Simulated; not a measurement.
# SiC: how far functionals differ on the gap

Moissanite 3C (SiC) (space group F4̄3m, No. 216); a = 4.358 Å. Every run used the same cell, in the unnamed code. The run uses the measured cell.

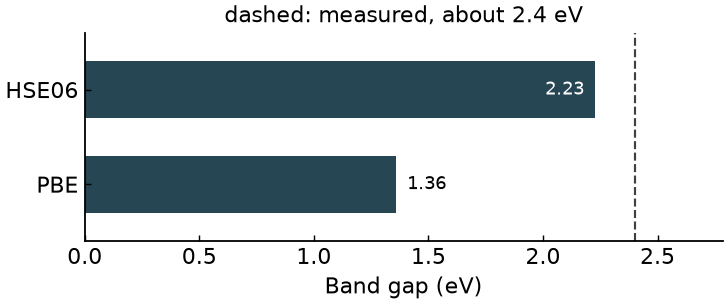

PBE gives the smallest gap, 1.36 eV, and HSE06 the largest, 2.23 eV. Beside the measured gap of about 2.4 eV, PBE lies 43 % too low and HSE06 7 % too low. Both place the valence top at Γ and the conduction bottom at X.

Unless a measurement is named, the values are calculated.

Measured cost of this study's runs, whether or not they are used above (unnamed code, PBE, SiC, 2 atoms, cutoff 420 eV), all on 3 threads of Intel Xeon at 2.80GHz (Skylake/Cascade Lake), shared host:

| run | k-mesh | dense mesh | wall time |
| --- | --- | --- | --- |
| SCF | 8×8×8 | – | 1.9 s |
| SCF | 10×10×10 | – | 2.9 s |
| SCF, dense-mesh levels and bands, from a saved state | 10×10×10 | 16×16×16 | 6.4 s |
| SCF and states at listed k-points, from a saved state | 10×10×10 | – | 5.4 s |
